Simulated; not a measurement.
```
CELL_PARAMETERS angstrom
2.86412 0.00000 0.00000
0.00000 4.53537 0.00000
0.00000 0.00000 22.62303
ATOMIC_POSITIONS crystal
Ti 0.00000 0.75000 0.17681
Ti 0.50000 0.25000 0.21336
Ti 0.50000 0.75000 0.28645
Ti 0.00000 0.25000 0.32196
Ti 0.00000 0.75000 0.39160
Ti 0.50000 0.25000 0.42536
C 0.75000 0.50000 0.57610
```

A point of a scan over the structure, not its minimum; not relaxed (largest force 0.8 eV/Å); the SCF solution may not be the lowest one; PAW files of the earlier set (soft_1); spin-polarised.

These are results of an electronic-structure code, DFT LDA, scalar-relativistic, plane waves, PAW, not measurements.

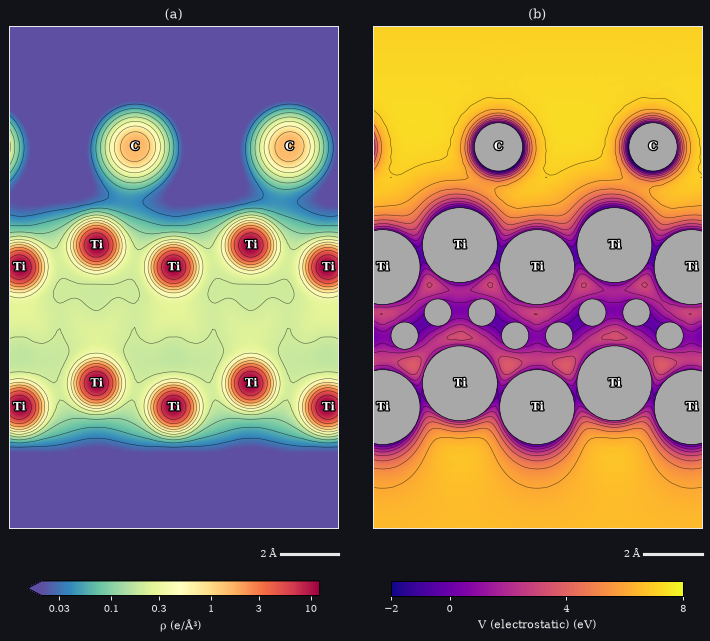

Ti$_{6}$C (slab). (a) valence electron density; (b) electrostatic potential energy of an electron on the (11̄0) plane of the calculation cell, a cut from vacuum to vacuum. Grey discs cover the atomic cores in the potential map.

### Interpret the plot.

- The plane passes through Ti and C nuclei.
- Ti–Ti (2.79 Å): ρ is about 0.22 e/Å³ halfway.
- The density dies away to nearly zero in the vacuum.

### How are the moments arranged in this solution?

A single local moment; site moments C: +1.3 μB in one cell of 7 atoms.

A run of the LDA single point behind this (7 atoms in its input) took 8.6 min on one thread of Arm Neoverse V2, with a peak memory of 0.79 GiB. The command was `dft run input.yaml --threads 1 --pin off --max-ram 3072MiB --backend cpu --events-out ev --progress --plain --runs-dir out`. The host was shared, and the program was a development build.
